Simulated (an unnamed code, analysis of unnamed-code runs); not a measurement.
# Al_i (4-fold void) (+1) in a 56-atom cell of Al2ZnS4 (Fd-3m), part 2 of 2

Aim: the structure, spin and electronic states of Al_i (4-fold void) in Al2ZnS4 (Fd-3m) with charge +1. The model is a cell of 56 host atoms with 1 Al put in.

unnamed code; plane-wave PAW DFT, PBEsol; relaxation and single points of a defect supercell at fixed charge in a uniform background.

So far: Starting point; Relaxing the atoms, PBEsol.

## 3. Levels and charges at this geometry

Level of this step: plane-wave PAW DFT, PBEsol; single point of a charged defect supercell on the structure relaxed with PBEsol; PAW set soft_1 (unnamed code).

Defect states can disperse in a cell of this size, so the energy is taken again at a 2×2×2 shifted mesh, on the relaxed structure. This run also reports how far each state near the gap is spread.

The sampling is now a 2×2×2 shifted mesh.

qp1.point/input.yaml reads:

```yaml
crystal:
  checkpoint: "../qp1.relax_smeared.run"
  host: checkpoint
total_charge: 1
basis:
  ecutwfc: 420
  xc_grid: 2
hamiltonian:
  xc: pbesol
  pseudopotentials: { kind: paw, paw: { folder: soft_1 }, xc_functional: pbe }
kpoints:
  mp_grid: { grid: [2, 2, 2], shift: [0.5, 0.5, 0.5] }
scf:
  occupations: { method: fermi_dirac, width: 0.01 }
  max_iter: 80
output:
  forces: true
  eigenvalues: true
  charged_corrections:
    epsilon: 6.54
    static_epsilon: 11.03
    defect_position: [0.413281, 0.125, 0.336719]
  eigenstates: { localisation: true }
  populations: true
  band_densities: [{ bands: [v1, v1] }, { bands: [c1, c1] }]
  write_density: true
  write_potential: true
  volumetric_format: npy
checkpoint:
  read: "../qp1.relax_smeared.run"
  write: "../qp1.point.run"
  compress: false
  write_wavefunctions: false
  write_every: 100000
```

The run is started by

```
$ dft run input.yaml --threads 4 --pin off --max-ram 7536MiB --backend cpu --events-out ev --progress --plain --runs-dir out
```

Numbers of over 12 decimals in the logs are rounded to 6 here.

Log:

```text
[...]
crystal.checkpoint: the structure is that of <dir>, a `relax` run, at its step 7: its result, under pbesol at a charge of 1 e; 57 atoms read, 0 with a starting moment; crystal.structure_sha256 for this input is
[...]
Crystal: 57 atoms, lattice volume = 992.076 Å³
Basis set: ecut = 420 eV, 19381 PW (Γ), exchange–correlation on 144×144×144 points (8 copies of the dense FFT grid, shifted against one another)
Bands: 226, of which v1, the nominal top of the filled ones, is band 169 counted from 1 (168 counted from 0)
Symmetry: 1 space group operations
[...]
k-points: 4 of 8 (time reversal used)
[...]
Stability of the state it starts from, as read at its close in the unpolarized treatment: not read negative (Ritz values of 1 − χ₀K, real part plus size of imaginary part, from 1.1 to 1.4, by its mixing steps under no symmetry)
[...]
iter 1 solved again at ethr=6.87e-5 eV; its pass at ethr=3.10e-3 eV (dr2=2.32e-1 eV) is discarded
[...]
SCF iter   9: F=-63546.105945 eV  HF=-63546.105945 eV  |F-HF|=8.57e-8  |Δ(HF+E_count)|=   2.74e-8  Δρ=3.29e-6  dr2=6.39e-8  ethr=2.96e-11  ⟨swp⟩=18.0  Hψ=9755  notcnv=0
SCF 1 converged in 9 iterations: F = -63546.105945 eV  dr2 = 6.39e-8
[...]
SCF converged after 9 iterations
Free energy (F): -63546.105945 eV
[...]
Internal energy: -63546.105945 eV  (E = F + TS)
E sigma→0 (E₀):  -63546.105945 eV
Fermi energy:    8.687137 eV
[...]
--- Forces (eV/Å), atoms counted from 1 ---
  atom   1  Al     0.00009214    -0.10298590    -0.10287477
  atom   2  Al    -0.00052544     0.10299040     0.10330440
  [... 8 atoms left out ...]
  atom  11  Al    -0.10308835    -0.00014352     0.10336993
  [... 5 atoms left out ...]
  atom  17  Zn     0.04660259    -0.04529913     0.04435293
  [... 5 atoms left out ...]
  atom  23  Zn    -0.04414286     0.04497750    -0.04646623
  [... 1 atom left out ...]
  atom  25  S      0.02199413    -0.02268565    -0.29072024
  [... 4 atoms left out ...]
  atom  30  S     -0.02260039    -0.28900186    -0.02222438
  [... 2 atoms left out ...]
  atom  33  S      0.02186429     0.28975888     0.02256542
  [... 3 atoms left out ...]
  atom  37  S     -0.02194025     0.02222511     0.28862562
  [... 9 atoms left out ...]
  atom  47  S      0.28969995     0.02221342    -0.02205428
  [... 5 atoms left out ...]
  atom  53  S     -0.28882828    -0.02202044     0.02248438
  [... 3 atoms left out ...]
  atom  57  Al    -0.00159386     0.00010447     0.00260852
  max |Σ_I F_I| component: 5.62e-7 eV/Å
--- Charged-cell corrections in eV (Makov–Payne, q = +1.000 e, ε = 6.540 of the electrons, 11.030 with the ions) ---
[...]
E_corr1          = +0.313185  (monopole, q²α_M/2εL)
  F Makov-Payne    = n/a  (the rows are of the electrons' constant alone; dft place-levels tells what screens the charge)
[...]
--- Band table (eV) ---
[...]
[... further k-points left out ...]
--- Löwdin populations: 57 sites ---
  site symbol       q [e]
     0     Al      2.5430
     1     Al      2.5429
  [... 8 atoms left out ...]
    10     Al      2.5428
  [... 5 atoms left out ...]
    16     Zn     10.6839
  [... 5 atoms left out ...]
    22     Zn     10.6838
  [... 1 atom left out ...]
    24      S      6.3485
  [... 4 atoms left out ...]
    29      S      6.3487
  [... 2 atoms left out ...]
    32      S      6.3487
  [... 3 atoms left out ...]
    36      S      6.3488
  [... 9 atoms left out ...]
    46      S      6.3486
  [... 5 atoms left out ...]
    52      S      6.3487
  [... 3 atoms left out ...]
    56     Al      3.0084
  spilling = 0.010295 (of n_electrons = 338.000000)
--- Band densities, each state counted as filled ---
  window                                       electrons  max residual (eV)  cut levels
  bands: [v1, v1]                               2.000000             3.1e-9           0
  bands: [c1, c1]                               2.000000             2.0e-4           1
```

It took 87 s on 4 threads of Arm Neoverse V1, shared host; peak memory 4 GiB.

Under PBEsol at a 2×2×2 shifted mesh the largest force component on this structure is 0.29 eV/Å, so it isn't at rest in these settings.

From eigenstates.tsv, first k-point; energies on the run's zero. The participation number counts the atoms that a state is spread over, of 57; bands count from 0.

```
spin  band  energy (eV)  occupation  participation  largest share on  share
both   163        6.099        2.00           35.7               S40   0.04
both   164        6.145        2.00           28.3               S32   0.09
both   165        6.168        2.00           34.9               S31   0.05
both   166        6.250        2.00           41.7               S38   0.03
both   167        6.309        2.00           42.1               S32   0.04
both   168        8.331        2.00           16.4              Al57   0.20
both   169        9.043        0.00           42.1              Al11   0.05
both   170        9.340        0.00           41.6               Al2   0.04
both   171        9.479        0.00           30.5              Al57   0.11
both   172        9.831        0.00           42.5              Zn17   0.06
both   173        9.844        0.00           25.6               Al5   0.10
```

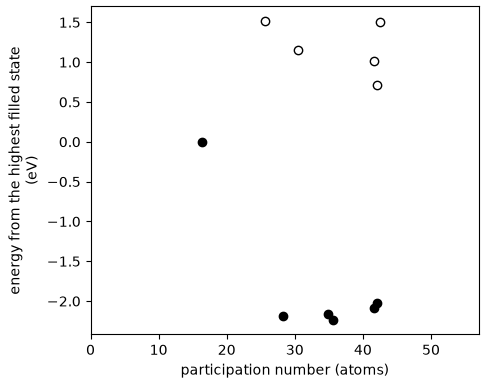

States next to the filling edge at the first k-point: energy against spread. Filled marks are occupied, open marks empty.

Under PBEsol at the first k-point of a 2×2×2 shifted mesh, the highest filled state is spread over 16 of 57 atoms, and the lowest empty one, 0.71 eV above it, is spread over 42 of 57 atoms.

Valence electrons by atom (Löwdin), nearest atoms first, with the excess over far atoms of the same element, which can also hold differences between inequivalent host sites (the log counts sites from 0):

```csv
atom,distance from the centre (Å),electrons,excess
Al57,0.52,3.008,0.449
S25,2.17,6.349,-0.077
S47,2.17,6.349,-0.077
S33,2.57,6.349,-0.077
S30,2.58,6.349,-0.077
Zn17,2.59,10.684,-0.005
Zn23,2.59,10.684,-0.005
S53,2.92,6.349,-0.077
```

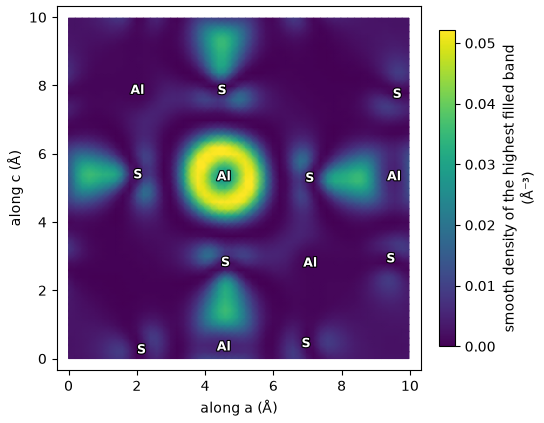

Smooth density of the highest filled band in the ac plane at fractional y = 0.125, through the centre, with atoms of Al and S within 0.45 Å of it.

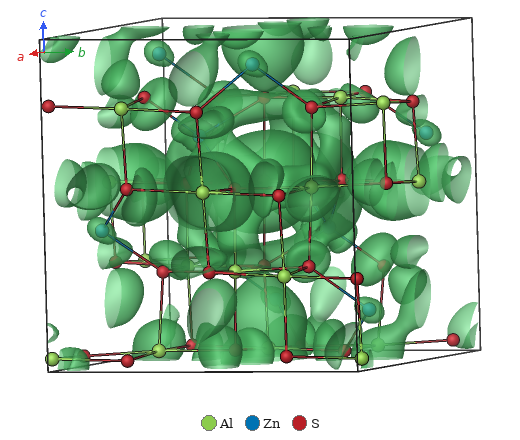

Surface of smooth density of the highest filled band = 0.0027 Å⁻³, which holds about 70 % of the integral of its size.

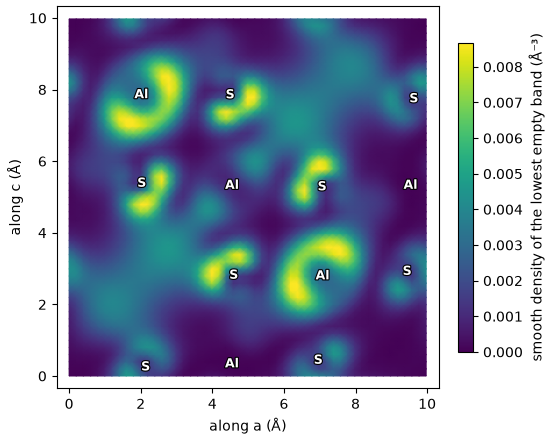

Smooth density of the lowest empty band in the ac plane at fractional y = 0.125, through the centre, with atoms of Al and S within 0.45 Å of it.

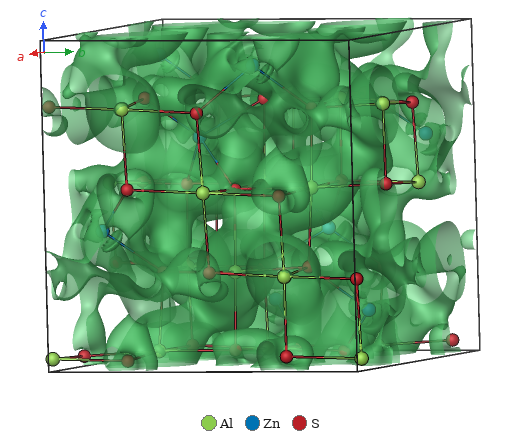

Surface of smooth density of the lowest empty band = 0.0022 Å⁻³, which holds about 70 % of the integral of its size.

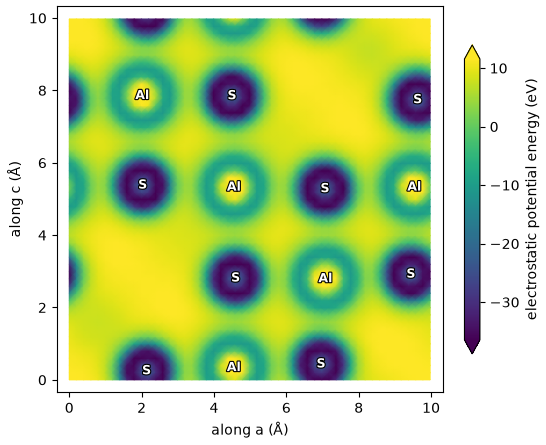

Electrostatic potential energy in the ac plane at fractional y = 0.125, through the centre, with atoms of Al and S within 0.45 Å of it. With pseudopotentials it is smooth inside the atoms' cores, unlike the true potential.

From the caveats of place-levels on the PBEsol run of this state at a 2×2×2 shifted mesh, each cut to its opening words:

- charge +1: it parts from the run at its places by a charge that spreads by about 3.6 Å along one vector (1.7 Å or more is wide), by its potential at epsilon 6.54, taken [...]
- charge +1: the host's ions (past the first shell or, of a walk that freed a part, those that it held) aren't shown at rest: they stand up to 0.215 Å off their sites, 1.57 [...]
- charge +1: its sublattices stand up to 0.0386 Å off the host's, which by the two runs' forces adds about +0.04 eV to its energy against the host's, and moves the band [...]
- charge +1: its displacements don't fall off away from the defect: farther atoms stand 0.073 Å off the host's places

## 4. Summary of results

* charge: +1
* total moment: none, the run has no spin polarisation
* energy gained in the first finished relaxation of this state as set up: 2.35 eV, from the start as set up
* largest displacement from the places given at the start: 0.53 Å
* neighbours of Al57: S 2.52, S 2.52, S 2.52, S 2.52, S 2.52, S 2.52, Zn 2.53, Zn 2.53 Å
* highest filled state at the first k-point: spread over 16 of 57 atoms
* lowest empty state at the first k-point: 0.71 eV above it, spread over 42 of 57 atoms

**Reading.** At charge +1 the cell relaxes by 2.35 eV from its start (a figure that depends in part on that start) in its first finished relaxation; after the last one (PBEsol) atoms stand up to 0.53 Å from the places given at the start; at the first k-point the highest filled state is spread over 16 of 57 atoms and the lowest empty one lies 0.71 eV above it. place-levels (PBEsol) holds charge +1 at 0 μB (lowest) and 2 μB (0.20 eV over the lowest), and puts (+2/+1) at 1.44 eV above the valence top, with a gap of 2.37 eV. The energy fell by 2.352 eV from the randomly displaced start; against the sites as typed, Al57 ends farthest off, by 0.53 Å, once the mean shift is taken out. Against a neutral run at the same places, place-levels reads the difference in charge as wide (3.60 Å where it is widest against the cell, wide from 1.73 Å); the carrier so read can be that of either run. Limits: PBEsol makes the gap too small and tends to spread out bound carriers; force components of up to 0.29 eV/Å remain in a run at the final settings.

[Logs are printed without paths, hosts, clocks, repeated set-up lines and the standing remarks that a program may print on its own settings, such as how far it seeks lower states.]

[Hosts, paths, dates, database ids (printed as entryN), source tags and the programs' standing remarks are cut or masked in the printed files.]

[A defect's name tells the site on which it was built; relaxed atoms can leave that site.]

[For some hosts the program warned that the k-mesh of the response run may be too coarse for force constants and the static dielectric constant; such warnings are not shown here.]
